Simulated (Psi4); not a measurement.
# H2S (SMILES S) at OMP2/aug-cc-pVTZ (density fitting for correlation)

What is the energy change on altering one bond length of H2S at OMP2/aug-cc-pVTZ (density fitting for correlation)? 

Program for the calculation: Psi4 1.11.

**Experimental background.**

For the gas, Raman spectroscopy puts the symmetric stretch ν₁ at 2602 cm⁻¹ at room temperature, in a natural fluid inclusion that also holds CH₄, CO₂ and N₂ [3]. Infrared absorption of H₂S diluted in SF₆ has its characteristic peak at 2625 cm⁻¹ [2]. The first is assigned to ν₁ but lies roughly 10 cm⁻¹ below the value of the isolated molecule, as expected for a dense gas mixture. The second is a maximum within the rotational structure, not a band origin, and does not separate the symmetric from the antisymmetric stretch.

In ice at 10 K, H₂S formed from SO₂ and H atoms absorbs at 2559 cm⁻¹ [1]. A small band at 1860 cm⁻¹ in the deuterium experiment is assigned to the D–S stretch of solid D₂S [1]. Both belong to molecules with neighbours, which lower the stretching frequency, so the gas values suit a free-molecule calculation better. Harmonic S–H frequencies should be expected roughly 4% above the measured fundamentals.

Photofragment excitation of jet-cooled H₂S in argon gives a single rovibronic line, 0₀₀–1₁₀ (upper–lower), at 71877.7 cm⁻¹, and a feature dominated by 1₁₀–0₀₀ at 71916.5 cm⁻¹ [4]. The rotationless band origin lies between them. These lines test energy differences between specific levels, not a vertical excitation energy.

Sources

[1] "Chemical pathways of SO2 with hydrogen atoms on interstellar ice analogues" (2024, arXiv:2411.09129)
[2] "Electrochemical and Infrared Absorption Spectroscopy Detection of SF6 Decomposition Products" (2017, doi:10.3390/s17112627)
[3] "Phase transitions in natural C-O-H-N-S fluid inclusions - implications for gas mixtures and the behavior of solid H2S at low temperatures" (2021, doi:10.1038/s41467-021-27269-6)
[4] "Rotational and nuclear-spin level dependent photodissociation dynamics of H2S" (2021, doi:10.1038/s41467-021-24782-6)

The runs below aren't set against these values.

## 1. Starting point

H2S has 3 atoms, charge 0, and is taken as a singlet. SMILES: `S`. The shape is that of a PBE0-D4/def2-TZVP optimisation.

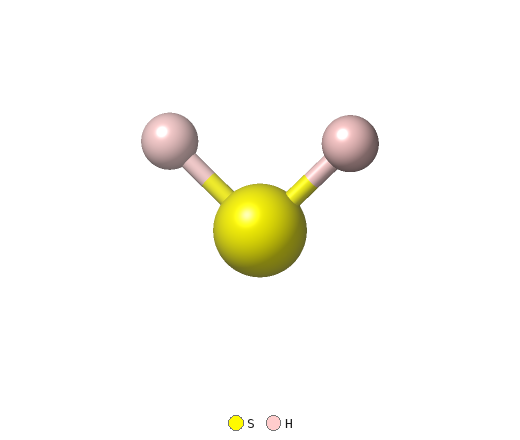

Viewed from a chosen angle; sulfur yellow, hydrogen pink.

## 2. The energy at OMP2/aug-cc-pVTZ (density fitting for correlation)

h2s.in reads:

```
memory 1600 mb

molecule {
  S
  H 1 1.341186
  H 1 1.341266 2 92.29514
  units angstrom
  symmetry c1
}

set globals {
  basis           aug-cc-pVTZ
  reference       rhf
  puream          true
  e_convergence   1e-09
  d_convergence   1e-08
  scf_type        pk
  num_frozen_docc 5
}

energy("omp2")
print_variables()
```

The run is started by

```bash
$ psi4 h2s.in h2s.out -n 1
```

h2s.out:

```text
[...]
  Running in c1 symmetry.
[...]
  Nuclear repulsion =   12.899079526701611
[...]
  Multiplicity = 1
[...]
  Nalpha       = 9
  Nbeta        = 9
[...]
    Number of basis functions: 96
[...]
   @RHF iter   1:  -398.67932702890619   -2.64811e-01   2.23923e-03 DIIS/ADIIS
[...]
   @RHF iter  10:  -398.71378913310326   -2.95586e-12   2.04145e-09 DIIS
[...]
    Orbital Energies [Eh]
    ---------------------
    Doubly Occupied:
       1A    -91.967428     2A     -8.969399     3A     -6.650676
       4A     -6.649907     5A     -6.648624     6A     -0.981172
       7A     -0.588736     8A     -0.501288     9A     -0.385458
[...]
  @RHF Final Energy:  -398.71378913310326
   => Energetics <=
    Nuclear Repulsion Energy =             12.8990795267016107
    One-Electron Energy =                -576.5403594544527550
    Two-Electron Energy =                 164.9274907946479516
    Total Energy =                       -398.7137891331032051
[...]
 Multipole Moments:
 ------------------------------------------------------------------------------------
     Multipole            Electronic (a.u.)      Nuclear  (a.u.)        Total (a.u.)
 ------------------------------------------------------------------------------------
 L = 1.  Multiply by 2.5417464519 to convert [e a0] to [Debye]
 Dipole X            :          0.8712462           -1.1808282           -0.3095820
 Dipole Y            :          0.8369526           -1.1343791           -0.2974265
 Dipole Z            :          0.0000000            0.0000000            0.0000000
 Magnitude           :                                                    0.4293059
[...]
	Warning: cc_lambda option is changed to TRUE
	For this residual convergence, default PCG convergence is:     1.00e-07
[...]
	DF-MP2 Total Energy (a.u.)         :  -398.90874493552792
[...]
	DF-MP2 Total Energy (a.u.)         :  -398.91045866505777
[...]
	DF-OMP2 Total Energy (a.u.)        :  -398.91045866505664
[...]
```

Run time: 11 s. Hardware: 1 thread of Intel Xeon Platinum 8375C at 2.90GHz (Ice Lake), shared host; peak memory 0.54 GiB.

## 3. The distorted shape, same level

calc.dat reads:

```
memory 1600 MB

molecule system {
  0 1
  S      0.822132    -0.149665     0.438938
  H      0.424532     1.128635     0.357438
  H     -0.593400    -0.717100    -0.406300
  units angstrom
  symmetry c1
  no_reorient
  no_com
}

set {
  basis aug-cc-pVTZ
  reference rhf
  puream true
  e_convergence 1e-09
  d_convergence 1e-08
  scf_type pk
  num_frozen_docc 5
}

energy("omp2")
```

The run is started by

```bash
$ psi4 -n 1 calc.dat calc.out
```

calc.out:

```text
[...]
  Running in c1 symmetry.
[...]
  Nuclear repulsion =   11.404936181767495
[...]
  Multiplicity = 1
[...]
  Nalpha       = 9
  Nbeta        = 9
[...]
    Number of basis functions: 96
[...]
   @RHF iter   1:  -398.61669748694459   -4.02126e-01   2.43259e-03 ADIIS/DIIS
[...]
   @RHF iter  11:  -398.66413895072094   -2.10321e-12   2.00841e-09 DIIS
[...]
    Orbital Energies [Eh]
    ---------------------
    Doubly Occupied:
       1A    -91.990625     2A     -8.986966     3A     -6.667751
       4A     -6.666974     5A     -6.665800     6A     -0.950012
       7A     -0.549702     8A     -0.469059     9A     -0.386315
[...]
  @RHF Final Energy:  -398.66413895072094
   => Energetics <=
    Nuclear Repulsion Energy =             11.4049361817674946
    One-Electron Energy =                -573.4717397064616762
    Two-Electron Energy =                 163.4026645739731975
    Total Energy =                       -398.6641389507209396
[...]
 Multipole Moments:
 ------------------------------------------------------------------------------------
     Multipole            Electronic (a.u.)      Nuclear  (a.u.)        Total (a.u.)
 ------------------------------------------------------------------------------------
 L = 1.  Multiply by 2.5417464519 to convert [e a0] to [Debye]
 Dipole X            :        -24.8572531           24.5385548           -0.3186983
 Dipole Y            :          3.9614748           -3.7475253            0.2139495
 Dipole Z            :        -13.3324689           13.1792259           -0.1532430
 Magnitude           :                                                    0.4133115
[...]
	Warning: cc_lambda option is changed to TRUE
	For this residual convergence, default PCG convergence is:     1.00e-07
[...]
	DF-MP2 Total Energy (a.u.)         :  -398.86343152512922
[...]
	DF-MP2 Total Energy (a.u.)         :  -398.86573367118473
[...]
	DF-OMP2 Total Energy (a.u.)        :  -398.86573367118609
[...]
```

It took 11 s on 1 thread of Intel Xeon Platinum 8375C at 2.90GHz (Ice Lake), shared host; peak memory 0.55 GiB.

## 4. Summary of results

Level: OMP2/aug-cc-pVTZ (density fitting for correlation), 5 core orbitals frozen.

```
                                                         quantity          value
                                        first shape: total energy  -398.91046 Eh
                 first shape: HOMO energy (Hartree–Fock orbitals)      -10.49 eV
                 first shape: LUMO energy (Hartree–Fock orbitals)        0.78 eV
               first shape: HOMO–LUMO gap (Hartree–Fock orbitals)       11.27 eV
         first shape: correlation energy (5 core orbitals frozen)     -196.7 mEh
                                    distorted shape: total energy  -398.86573 Eh
             distorted shape: HOMO energy (Hartree–Fock orbitals)      -10.51 eV
             distorted shape: LUMO energy (Hartree–Fock orbitals)        0.59 eV
           distorted shape: HOMO–LUMO gap (Hartree–Fock orbitals)       11.10 eV
     distorted shape: correlation energy (5 core orbitals frozen)     -201.6 mEh
energy change with the S1–H3 bond stretched from 1.341 to 1.744 Å       1.217 eV
```

In words: With the S1–H3 bond stretched from 1.341 to 1.744 Å the energy rises by 1.22 eV (28 kcal/mol). The first shape isn't relaxed at this level, so the change isn't measured from a minimum.
